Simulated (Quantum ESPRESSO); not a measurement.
# AlP and InP side by side

AlP and InP in one structure type (F4̄3m), both computed with PBE in Quantum ESPRESSO. They differ in one element alone, Al and In, which stand in one column of the periodic table. Each panel has its zero at its own valence-band top.

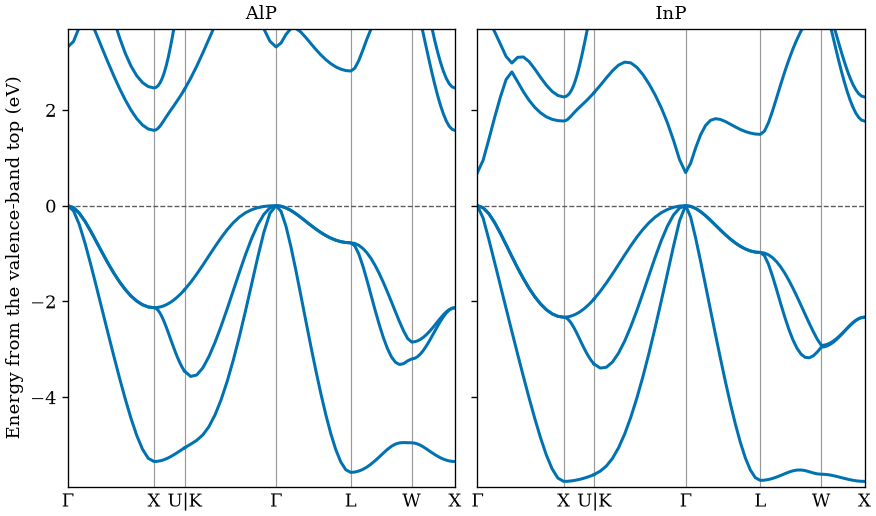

| compound | a (Å) | gap on the path (eV) | kind | valence top | conduction bottom |
| --- | --- | --- | --- | --- | --- |
| AlP | 5.45 | 1.57 | indirect | Γ | X |
| InP | 5.86 | 0.69 | direct | Γ | Γ |

From AlP to InP the gap falls, from 1.57 to 0.69 eV. AlP is indirect and InP is direct. Spin–orbit coupling is left out, which matters most for the heaviest of them.

Wall times in the study that this comes from, which may hold more runs than are used here (Quantum ESPRESSO's pw.x, PBE, 2 atoms, cutoff 544.2 eV), on shared hosts:

| run | formula | k-mesh | hardware | wall time |
| --- | --- | --- | --- | --- |
| SCF | AlP | 10×10×10 | 4 MPI ranks of Intel Xeon Platinum 8581C at 2.10GHz (Emerald Rapids) | 3.2 s |
| bands at fixed density | AlP | – | 4 MPI ranks of Intel Xeon Platinum 8581C at 2.10GHz (Emerald Rapids) | 7.6 s |
| SCF | InP | 8×8×8 | 2 MPI ranks of Arm Neoverse V2 | 5.8 s |
| bands at fixed density | InP | – | 2 MPI ranks of Arm Neoverse V2 | 21 s |

Each time is that of one step. Some steps read the files of earlier runs, which need not all be listed here.

[This study's Quantum ESPRESSO runs used version 7.5.]
